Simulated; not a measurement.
Geometry relaxation, with input and output: Th$_{2}$NiC$_{2}$ (part 1 of 2)

System: Th$_{2}$NiC$_{2}$ (I4/mmm, 5 atoms in the cell).
Method: DFT PBE, scalar-relativistic, plane waves, PAW, spin-polarised.

The structure derives from a Materials Project entry. Figures and captions count atoms from 1; the log counts them from 0 in places.

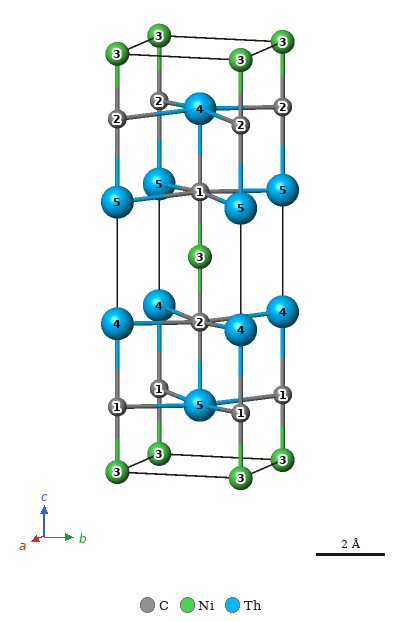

**Figure 1.** The structure as given in the input (ball-and-stick view of the cell 2 times as large as that of the calculation, set on its symmetry axes, seen slightly off an axis; atoms are numbered from 1 in the order of the input).

Input
```yaml
crystal:
  lattice:
    - [-1.9440661751, 1.9440661751, 6.3087804595]
    - [1.9440661751, -1.9440661751, 6.3087804595]
    - [1.9440661751, 1.9440661751, -6.3087804595]
  atoms:
    - { symbol: C, position: [0.15579544, 0.15579544, 0.0] }
    - { symbol: C, position: [0.84420456, 0.84420456, 0.0] }
    - { symbol: Ni, position: [0.0, 0.0, 0.0], spin: 0.05 }
    - { symbol: Th, position: [0.35455024, 0.35455024, 0.0] }
    - { symbol: Th, position: [0.64544976, 0.64544976, 0.0] }
basis:
  ecutwfc: 420
  ecutrho_ratio: 4
kpoints:
  mp_grid: { grid: [8, 8, 8] }
hamiltonian:
  xc: pbe
scf:
  occupations: { method: gaussian, width: 0.05 }
  lower_state_search: "off"
output:
  forces: true
  stress: true
  eigenvalues: true
  populations: true
magnetization:
  spin_polarized: true
relax:
  f_tol: 0.04
  max_steps: 40
  cell: { stress_tol: 0.4, fix: [volume] }
checkpoint:
  read: start.run
  write: ck
  compress: false
  write_wavefunctions: false
  write_every: 100000
```

Machine: 8 threads of Arm Neoverse V1, 24 GiB of memory available, shared host.

Run as:
```bash
dft run input.yaml --threads 8 --pin off --max-ram 12288MiB --backend cpu --events-out ev --progress --plain --runs-dir out
```

The program's output
```
Warning: checkpoint.read: spin seed differs: saved 90e4812791db…, current 8f33ff1049ae…; the loaded state replaces the seed-built initial guess (but the starting_ns of a DFT+U solve that opens without the state's occupation matrices), so the run may converge into the producing seed's basin, or, where the symmetry group that follows from this deck's starting moments and starting_ns does not hold the saved magnetisation, lose that magnetisation at its first build. Where atoms have moved since the state was saved, this difference can also decide whether moments are moved with them. A self-consistent run of this deck without the state starts from its starting moments and, under a DFT+U term, its starting_ns
basis.fft_grid_basis auto: the FFT boxes are laid along the combinations [[1, 0, 1], [0, 1, 1], [0, 0, 1]] of the cell's own vectors, 3.888, 3.888 and 6.882 Å long. The dense box has 27×27×48 points. Along the cell's own vectors, as sized, it would have 48×48×48, 3.16 times as many. Of the 16 symmetry operations that the crystal satisfies within crystal.symmetry.tolerance (time reversal apart; of a slab, those that keep its plane) the dense box along the cell's own vectors carries 16, and the one as laid loses 12 of those. basis.fft_grid_basis: typed keeps the cell's own vectors: state it where this run's energies or levels are differenced outside the engine with another run's, or held beside a run that keeps those vectors.
Th: projections on atomic orbitals take those of the free atom [Xe 4f14 5d10] 5f0 6s2 6p6 6d2 7s2, of charge +0.00 (hamiltonian.pseudopotentials.projection_atoms); the dataset's partial waves leave at most 9.8e-5 of an orbital's norm unspanned inside its sphere
Engine: dft, aarch64-unknown-linux-gnu
Pseudopotentials: kind: paw
Pseudopotential: C, paw, valence charge 4, recommended cutoff 420 eV (normal), C.paw
Pseudopotential: Ni, paw, valence charge 18, recommended cutoff 420 eV (normal), Ni.paw
Pseudopotential: Th, paw, valence charge 12, recommended cutoff 420 eV (normal), Th.paw
Functional definition: PBE
  parameter kappa = 0.804
  parameter beta = 0.06672455060314922
  exchange = pbe_x(kappa = kappa, mu = beta*pi^2/3)
  correlation = pbe_c(beta = beta)
Crystal: 5 atoms, lattice volume = 95.373 Å³
Basis set: ecut = 420 eV, 1905 PW (Γ), FFT grids on a1+a3, a2+a3, a3, exchange–correlation on 54×54×96 points (8 copies of the dense FFT grid, shifted against one another)
Bands: 31, of which v1, the nominal top of the filled ones, is band 25 counted from 1 (24 counted from 0)
Symmetry: 16 space group operations
Space group: I4/mmm (ITA 139), of the structure as read, at distance tolerance 4.6e-5 Å
Magnetic group: BNS 139.531 (UNI 1191), of the structure as read, at distance tolerance 4.6e-5 Å
k-points: 59 of 512
Non-local potential: C, projectors of the file, l = 0: 2, l = 1: 2, l = 2: 1
Non-local potential: Ni, projectors of the file, l = 0: 3, l = 1: 2, l = 2: 3, l = 3: 1
Non-local potential: Th, projectors of the file, l = 0: 3, l = 1: 2, l = 2: 2, l = 3: 3
PAW form: soft (Blöchl's): semilocal exchange-correlation on the pseudo side does not see the compensation charge
PAW one-centre angular grid: C, 110 points (default); XC on 64 Gauss nodes
PAW one-centre angular grid: Ni, 590 points (default); XC on 64 Gauss nodes
PAW one-centre angular grid: Th, 590 points (default); XC on 64 Gauss nodes
Initial density: read from a saved state, or passed on in memory by an earlier SCF of this step, an earlier step, the calling program or the single point that the run made first
Stability of the state it starts from, as read at its close in the collinear treatment: not read negative (Ritz values of 1 − χ₀K, real part plus size of imaginary part, from 0.67 to 0.72, by its mixing steps under the symmetry group of the SCF that read it); its run was given moments
Starting moments: Σ|m| = 0.05 μB on 1 of 5 sites; this step starts from the density that it was given
Initial wavefunctions: pseudopotential atomic-orbital guess
Functional: x = pbe(κ = 0.804, μ = 0.2195149727645171), c = pbe(β = 0.06672455060314922)
iter 1 solved again at ethr=8.28e-7 eV; its pass at ethr=3.10e-3 eV (dr2=4.14e-4 eV) is discarded
SCF iter   1: F=—  HF=-32810.569567 eV  |F-HF|=—  |Δ(HF+E_count)|=         —  Δρ=6.07e-7 (↑6.07e-7 ↓5.90e-7)  dr2=1.87e-9  dr2_m=3.21e-12  M=-0.000 μB ∫|m|=0.000 μB  β_m=0.30  ethr=8.28e-7  ⟨swp⟩=3.4  Hψ=24293  notcnv=0
eigensolver tolerance schedule: the retry pair's looser diagonalisation over-reported the residual by 220869.79 of it (diagonalisation noise at an unbounded share of the residual, at the tolerance the schedule requests for it); recorded, not acted on — ethr = c·dr2/N_el stays at c = 1.0e-1
preconditioner: auto → Resta (q_TF=auto, 2.450 Å⁻¹)  ε∞=7.7  [insulator: Δε(μ)=0.058 eV  Ē_g=9.041 eV  σ=0.050 eV  W_gap=0.58  n_scr=24 (ndim 8)  ℏωp=23.4 eV  f_vac=0.000  D(μ)=0.83/eV (n_scr^D=2)  ε∞_Penn≈7.7]
spin=Collinear: Resta preconditioning applied to the charge; magnetization (m = ρ↑ − ρ↓) channel mixes plain (no charge-response kernel on spin).
SCF iter   2: F=—  HF=-32810.569572 eV  |F-HF|=—  |Δ(HF+E_count)|=   4.15e-6  Δρ=7.86e-7 (↑7.86e-7 ↓7.46e-7)  dr2=2.10e-9  dr2_m=2.37e-12  M=-0.000 μB ∫|m|=0.000 μB  β_m=0.30  ethr=3.75e-12  ⟨swp⟩=9.5  Hψ=19118  notcnv=0
SCF iter   3: F=-32810.569572 eV  HF=-32810.569572 eV  |F-HF|=4.07e-10  |Δ(HF+E_count)|=  1.53e-10  Δρ=3.49e-7 (↑2.59e-7 ↓3.49e-7)  dr2=4.60e-10  dr2_m=2.11e-12  M=-0.000 μB ∫|m|=0.000 μB  ethr=3.75e-12  ⟨swp⟩=1.6  Hψ=8944  notcnv=0
WARN: the starting moments were not kept: the SCF closed with an absolute magnetisation of 4.9e-6 μB, where they sum to 0.05 μB in size (1 site). That is at most 0.1 of that sum. Measured as dr2_m measures the in/out step, that magnetisation stands 4.9e-12 eV from none, at or under the dr2_threshold of 1.0e-7 eV: it is no larger than a step whose dr2_m would equal this threshold. The system may hold no moment; this SCF shows only that its start led to no more than that. This SCF took its magnetisation from a saved state (the deck's checkpoint.read, a session's seed or a resume), or from the single point or search that the run made first, and not from the starting moments. Where the run's atoms have moved since that state, how it is taken is a key of its own (checkpoint.density_extrapolation: follow_atoms, where typed, takes the whole of its magnetisation to them with its atoms, but for some exceptions; the density_extrapolation keyword of a session's seed is the same key). To be rid of a resumed run's state, run its deck in a fresh run directory. To be rid of the state of a single point that the run made first, give starting moments in the input or, where a deck that gives them still makes one, type scf.lower_state_search: off. To try another start, run it without that state.
SCF 1 converged in 3 iterations: F = -32810.569572 eV  dr2 = 4.60e-10
  greatest PAW one-centre occupation: 1.000 electrons in one spin orbital (limit 2), on the Ni atom at site 2 (counted from 0), in its partial waves of l = 1
relax step   1: F+E_penalty+E_count = -32810.56957157 eV  Δ(F+E_penalty+E_count) = +0.000e0 eV  max|allowed force component| = 7.888e-1 eV/Å  Δτ_max = 0.0000 Å  P = -10.903 GPa  Ω = 95.373 Å³  fix = [volume]  reactions: volume -10.903 GPa  (3 SCF iters, dr2 threshold 1.00e-7 eV, accepted)
Basis set: ecut = 420 eV, 1897 PW (Γ), FFT grids on a1+a3, a2+a3, a3, exchange–correlation on 54×54×96 points (8 copies of the dense FFT grid, shifted against one another)
Initial density: handed on by an earlier stage of this run
Initial wavefunctions: those handed on with the density
SCF iter   1: F=—  HF=-32810.559456 eV  |F-HF|=—  |Δ(HF+E_count)|=         —  Δρ=1.45e-2 (↑1.45e-2 ↓1.45e-2)  dr2=2.06e0  dr2_m=6.02e-7  M=-0.000 μB ∫|m|=0.000 μB  β_m=0.30  ethr=3.10e-3  ⟨swp⟩=13.9  Hψ=21807  notcnv=0
preconditioner: auto → Kerker (q_TF=auto, 2.450 Å⁻¹)  [metal: Δε(μ)=0.011 eV  Ē_g=9.090 eV  σ=0.050 eV  W_gap=0.13  n_scr=24 (ndim 8)  ℏωp=23.4 eV  f_vac=0.000  D(μ)=2.53/eV (n_scr^D=12)]
spin=Collinear: Kerker preconditioning applied to the charge; magnetization (m = ρ↑ − ρ↓) channel mixes plain (no charge-response kernel on spin).
SCF iter   2: F=—  HF=-32810.470007 eV  |F-HF|=—  |Δ(HF+E_count)|=   8.94e-2  Δρ=1.75e-2 (↑1.75e-2 ↓1.75e-2)  dr2=1.15e0  dr2_m=3.26e-7  M=-0.000 μB ∫|m|=0.000 μB  β_m=0.24  ethr=3.10e-3  ⟨swp⟩=2.6  Hψ=5639  notcnv=0  defer=102
SCF iter   3: F=—  HF=-32810.398074 eV  |F-HF|=—  |Δ(HF+E_count)|=   7.19e-2  Δρ=8.95e-3 (↑8.94e-3 ↓8.95e-3)  dr2=9.40e-1  dr2_m=2.27e-7  M=-0.000 μB ∫|m|=0.000 μB  β_m=0.14  ethr=2.30e-3  ⟨swp⟩=2.7  Hψ=5010  notcnv=0  defer=110
SCF iter   4: F=—  HF=-32810.313892 eV  |F-HF|=—  |Δ(HF+E_count)|=   8.42e-2  Δρ=3.84e-3 (↑3.84e-3 ↓3.84e-3)  dr2=2.68e-1  dr2_m=6.43e-8  M=-0.000 μB ∫|m|=0.000 μB  β_m=0.47  ethr=1.88e-3  ⟨swp⟩=2.0  Hψ=5024  notcnv=0  defer=134
SCF iter   5: F=—  HF=-32810.267343 eV  |F-HF|=—  |Δ(HF+E_count)|=   4.65e-2  Δρ=5.93e-3 (↑5.93e-3 ↓5.93e-3)  dr2=1.35e-1  dr2_m=1.32e-10  M=-0.000 μB ∫|m|=0.000 μB  β_m=0.42  ethr=5.35e-4  ⟨swp⟩=2.9  Hψ=5642  notcnv=0  defer=166
SCF iter   6: F=—  HF=-32810.256435 eV  |F-HF|=—  |Δ(HF+E_count)|=   1.09e-2  Δρ=9.07e-4 (↑9.07e-4 ↓9.07e-4)  dr2=3.45e-3  dr2_m=1.98e-9  M=-0.000 μB ∫|m|=0.000 μB  β_m=0.68  ethr=2.70e-4  ⟨swp⟩=2.3  Hψ=5121  notcnv=0  defer=170
SCF iter   7: F=—  HF=-32810.255814 eV  |F-HF|=—  |Δ(HF+E_count)|=   6.21e-4  Δρ=2.88e-4 (↑2.88e-4 ↓2.88e-4)  dr2=4.16e-4  dr2_m=1.90e-11  M=-0.000 μB ∫|m|=0.000 μB  β_m=0.74  ethr=6.90e-6  ⟨swp⟩=2.6  Hψ=5425  notcnv=0  defer=168
SCF iter   8: F=—  HF=-32810.255804 eV  |F-HF|=—  |Δ(HF+E_count)|=   1.04e-5  Δρ=1.14e-4 (↑1.14e-4 ↓1.13e-4)  dr2=4.76e-5  dr2_m=3.79e-12  M=-0.000 μB ∫|m|=0.000 μB  β_m=0.87  ethr=8.33e-7  ⟨swp⟩=2.1  Hψ=4934  notcnv=0  defer=164
SCF iter   9: F=—  HF=-32810.255807 eV  |F-HF|=—  |Δ(HF+E_count)|=   3.34e-6  Δρ=1.52e-5 (↑1.52e-5 ↓1.52e-5)  dr2=1.37e-6  dr2_m=2.58e-13  M=-0.000 μB ∫|m|=0.000 μB  β_m=0.94  ethr=9.53e-8  ⟨swp⟩=2.4  Hψ=5181  notcnv=0  defer=164
SCF iter  10: F=-32810.255807 eV  HF=-32810.255807 eV  |F-HF|=1.10e-7  |Δ(HF+E_count)|=   2.75e-7  Δρ=7.24e-6 (↑7.23e-6 ↓7.24e-6)  dr2=1.77e-7  dr2_m=2.42e-14  M=-0.000 μB ∫|m|=0.000 μB  ethr=1.00e-9  ⟨swp⟩=12.3  Hψ=17916  notcnv=0
the search or the solves at the SCF's close seem to have found levels that the self-consistency loop had missed (the run counts 2). By its estimate they hold under 1e-12 electrons; where the run keeps them, the occupations were computed again with them
the starting moments were not kept: the SCF closed with an absolute magnetisation of 3.1e-7 μB, where they sum to 0.05 μB in size (1 site). That is at most 0.1 of that sum. Measured as dr2_m measures the in/out step, that magnetisation stands 5.3e-14 eV from none, at or under the dr2_threshold of 5.0e-7 eV: it is no larger than a step whose dr2_m would equal this threshold.
SCF 2 converged in 10 iterations: F = -32810.255807 eV  dr2 = 1.77e-7
relax step   2: F+E_penalty+E_count = -32810.25580720 eV  Δ(F+E_penalty+E_count) = +3.138e-1 eV  max|allowed force component| = 2.497e0 eV/Å  Δτ_max = 0.1948 Å  P = -4.486 GPa  Ω = 95.373 Å³  fix = [volume]  (10 SCF iters, dr2 threshold 5.00e-7 eV, rejected (line search))
Basis set: ecut = 420 eV, 1913 PW (Γ), FFT grids on a1+a3, a2+a3, a3, exchange–correlation on 54×54×96 points (8 copies of the dense FFT grid, shifted against one another)
iter 1 solved again at ethr=2.32e-3 eV; its pass at ethr=3.10e-3 eV (dr2=1.16e0 eV) is discarded
SCF iter   1: F=—  HF=-32810.791836 eV  |F-HF|=—  |Δ(HF+E_count)|=         —  Δρ=9.97e-3 (↑9.97e-3 ↓9.97e-3)  dr2=1.17e0  dr2_m=3.54e-7  M=-0.000 μB ∫|m|=0.000 μB  β_m=0.30  ethr=2.32e-3  ⟨swp⟩=1.0  Hψ=24163  notcnv=0
preconditioner: auto → Kerker (q_TF=auto, 2.450 Å⁻¹)  [metal: Δε(μ)=0.015 eV  Ē_g=9.054 eV  σ=0.050 eV  W_gap=0.16  n_scr=24 (ndim 8)  ℏωp=23.4 eV  f_vac=0.000  D(μ)=1.37/eV (n_scr^D=2)]
spin=Collinear: Kerker preconditioning applied to the charge; magnetization (m = ρ↑ − ρ↓) channel mixes plain (no charge-response kernel on spin).
SCF iter   2: F=—  HF=-32810.710136 eV  |F-HF|=—  |Δ(HF+E_count)|=   8.17e-2  Δρ=8.96e-3 (↑8.95e-3 ↓8.96e-3)  dr2=5.14e-1  dr2_m=1.77e-7  M=-0.000 μB ∫|m|=0.000 μB  β_m=0.35  ethr=2.32e-3  ⟨swp⟩=2.1  Hψ=4290  notcnv=0
preconditioner: auto → Resta (q_TF=auto, 2.450 Å⁻¹)  ε∞=7.7  [insulator: Δε(μ)=0.049 eV  Ē_g=9.037 eV  σ=0.050 eV  W_gap=0.51  n_scr=24 (ndim 8)  ℏωp=23.4 eV  f_vac=0.000  D(μ)=1.38/eV (n_scr^D=2)  ε∞_Penn≈7.7]
spin=Collinear: Resta preconditioning applied to the charge; magnetization (m = ρ↑ − ρ↓) channel mixes plain (no charge-response kernel on spin).
SCF iter   3: F=—  HF=-32810.664186 eV  |F-HF|=—  |Δ(HF+E_count)|=   4.59e-2  Δρ=1.05e-2 (↑1.04e-2 ↓1.05e-2)  dr2=5.68e-1  dr2_m=8.17e-8  M=0.000 μB ∫|m|=0.000 μB  β_m=0.31  ethr=1.03e-3  ⟨swp⟩=2.6  Hψ=6158  notcnv=0  defer=98
SCF iter   4: F=—  HF=-32810.612736 eV  |F-HF|=—  |Δ(HF+E_count)|=   5.15e-2  Δρ=1.52e-3 (↑1.52e-3 ↓1.52e-3)  dr2=1.79e-2  dr2_m=5.37e-9  M=0.000 μB ∫|m|=0.000 μB  β_m=0.42  ethr=1.03e-3  ⟨swp⟩=2.8  Hψ=5184  notcnv=0  defer=146
SCF iter   5: F=—  HF=-32810.609181 eV  |F-HF|=—  |Δ(HF+E_count)|=   3.55e-3  Δρ=7.93e-4 (↑7.93e-4 ↓7.93e-4)  dr2=2.45e-3  dr2_m=5.68e-11  M=0.000 μB ∫|m|=0.000 μB  β_m=0.66  ethr=3.58e-5  ⟨swp⟩=2.1  Hψ=5902  notcnv=0  defer=156
SCF iter   6: F=—  HF=-32810.608782 eV  |F-HF|=—  |Δ(HF+E_count)|=   3.99e-4  Δρ=1.69e-4 (↑1.68e-4 ↓1.69e-4)  dr2=2.52e-4  dr2_m=2.19e-11  M=0.000 μB ∫|m|=0.000 μB  β_m=0.74  ethr=4.90e-6  ⟨swp⟩=2.2  Hψ=4920  notcnv=0  defer=156
SCF iter   7: F=—  HF=-32810.608772 eV  |F-HF|=—  |Δ(HF+E_count)|=   1.05e-5  Δρ=2.80e-4 (↑2.80e-4 ↓2.80e-4)  dr2=2.61e-4  dr2_m=7.65e-12  M=0.000 μB ∫|m|=0.000 μB  β_m=0.85  ethr=5.05e-7  ⟨swp⟩=2.3  Hψ=4590  notcnv=0  defer=156
SCF iter   8: F=—  HF=-32810.608758 eV  |F-HF|=—  |Δ(HF+E_count)|=   1.37e-5  Δρ=5.74e-5 (↑5.74e-5 ↓5.73e-5)  dr2=1.18e-5  dr2_m=1.46e-12  M=0.000 μB ∫|m|=0.000 μB  β_m=0.93  ethr=5.05e-7  ⟨swp⟩=2.0  Hψ=4362  notcnv=0  defer=156
SCF iter   9: F=—  HF=-32810.608753 eV  |F-HF|=—  |Δ(HF+E_count)|=   5.10e-6  Δρ=5.44e-6 (↑5.44e-6 ↓5.40e-6)  dr2=1.06e-7  dr2_m=4.13e-13  M=-0.000 μB ∫|m|=0.000 μB  β_m=0.90  ethr=2.35e-8  ⟨swp⟩=1.7  Hψ=3760  notcnv=0  defer=156
SCF iter  10: F=—  HF=-32810.608759 eV  |F-HF|=—  |Δ(HF+E_count)|=   5.69e-6  Δρ=2.46e-6 (↑2.45e-6 ↓2.46e-6)  dr2=2.49e-8  dr2_m=6.45e-14  M=0.000 μB ∫|m|=0.000 μB  β_m=0.95  ethr=2.11e-10  ⟨swp⟩=2.1  Hψ=5482  notcnv=0  defer=156
SCF iter  11: F=—  HF=-32810.608759 eV  |F-HF|=—  |Δ(HF+E_count)|=  7.13e-10  Δρ=9.90e-7 (↑9.80e-7 ↓9.90e-7)  dr2=3.50e-9  dr2_m=2.48e-14  M=0.000 μB ∫|m|=0.000 μB  β_m=0.95  ethr=4.98e-11  ⟨swp⟩=1.1  Hψ=3506  notcnv=0  defer=156
SCF iter  12: F=-32810.608759 eV  HF=-32810.608759 eV  |F-HF|=9.46e-11  |Δ(HF+E_count)|=  1.67e-10  Δρ=1.89e-7 (↑1.84e-7 ↓1.89e-7)  dr2=1.00e-10  dr2_m=6.45e-15  M=0.000 μB ∫|m|=0.000 μB  ethr=6.40e-12  ⟨swp⟩=10.9  Hψ=15008  notcnv=0
the starting moments were not kept: the SCF closed with an absolute magnetisation of 1.5e-7 μB, where they sum to 0.05 μB in size (1 site). That is at most 0.1 of that sum. Measured as dr2_m measures the in/out step, that magnetisation stands 1.1e-14 eV from none, at or under the dr2_threshold of 3.2e-9 eV: it is no larger than a step whose dr2_m would equal this threshold.
SCF 3 converged in 12 iterations: F = -32810.608759 eV  dr2 = 1.00e-10
relax step   3: F+E_penalty+E_count = -32810.60875867 eV  Δ(F+E_penalty+E_count) = -3.919e-2 eV  max|allowed force component| = 5.836e-2 eV/Å  Δτ_max = 0.0478 Å  P = -9.643 GPa  Ω = 95.373 Å³  fix = [volume]  reactions: volume -9.643 GPa  (12 SCF iters, accepted)
iter 1 solved again at ethr=2.97e-7 eV; its pass at ethr=3.10e-3 eV (dr2=1.48e-4 eV) is discarded
```

Time and hardware: the PBE fixed-volume relaxation behind this (5 atoms in its input) took 20 s of wall time on 8 threads of Arm Neoverse V1. The machine was shared, and the program was a development build.
